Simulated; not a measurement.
# O_i in Na₂MoO₄: formation energy and charge states

An O interstitial, placed in a void with 6 neighbours (O_i) in Na₂MoO₄ (Fd3̄m), in a supercell of 56 atoms. The energies are PBEsol results of an electronic-structure code. Formation energies are given with chemical potentials of the pure elements. For O this is the O-rich limit, where the defect costs the least; other conditions shift all charge states alike. Each straight piece belongs to one charge state, whose charge is the slope; dots mark the transition levels.

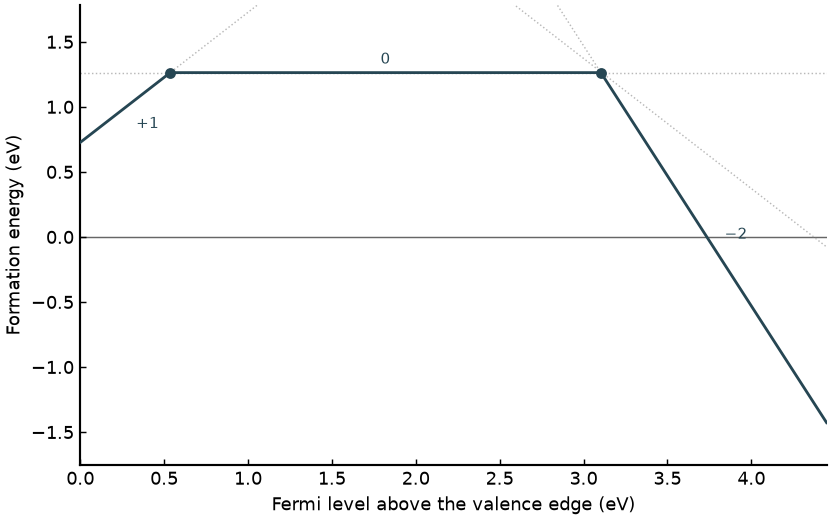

From the valence edge to the conduction edge the lowest charge state goes +1 → 0 → −2. The transition levels are ε(+1/0) = 0.54 eV and ε(0/−2) = 3.10 eV, counted from the valence edge. −1 is never the lowest state: the defect goes from 0 straight to −2, which is called negative-U behaviour. The formation energy is negative above about 3.7 eV; the crystal would take up the defect until the Fermi level leaves that range.

```
charge state  formation energy at the valence edge (eV)  at the conduction edge (eV)
          +1                                       0.73                         5.18
           0                                       1.26                         1.26
          −1                                       4.37                        −0.08
          −2                                       7.47                        −1.43
```

Charge states from +1 to −2 were run. Only this site was run; in some charge states another one may be lower. Charged states carry corrections for the periodic images and the potential's zero, of up to 0.97 eV. The gap of 4.45 eV is that of PBEsol, which is as a rule too small; with a hybrid functional levels can move by an eV or more too.

Unless a measurement is named, the values are calculated.

Measured cost of this study's runs, whether or not they are used above, all on 4 threads of Arm Neoverse N1, shared host:

| run | level | formula | atoms | charge | k-mesh | cutoff | runs | wall time |
| --- | --- | --- | --- | --- | --- | --- | --- | --- |
| relaxation of atoms | PBEsol | Na16Mo8O33 | 57 | -2 to 0 | 1×1×1 | 420 eV | 2 | 4.1 to 4.9 min each |
| relaxation of atoms | PBEsol, spin-polarised | Na16Mo8O33 | 57 | -2 to +1 | 1×1×1 | 420 eV | 4 | 8.6 to 19 min each |
| relaxation of atoms | PBEsol | Na2MoO4 | 56 | 0 | 1×1×1 | 420 eV | 1 | 20 s |
| SCF and bands | PBEsol | Na2MoO4 | 14 | 0 | 5×5×5 | 420 eV | 2 | 14 s each |
| SCF, from a saved state | PBEsol | Na16Mo8O33 | 57 | -2 to 0 | 2×2×2 | 420 eV | 6 | 80 s to 3.2 min each |
| SCF and fields at the nuclei, from a saved state | PBEsol, spin-polarised | Na16Mo8O33 | 57 | -2 to +1 | 2×2×2 | 420 eV | 4 | 3.2 to 4.3 min each |
| SCF | PBEsol | Na2MoO4 | 56 | 0 | 2×2×2 | 420 eV | 1 | 15 s |
| place-levels (post-processing) | PBEsol | Na16Mo8O33 | 57 | 0 | – | – | 1 | 1 s |

Each time is that of one step. Some steps read the files of earlier runs, which need not all be listed here.
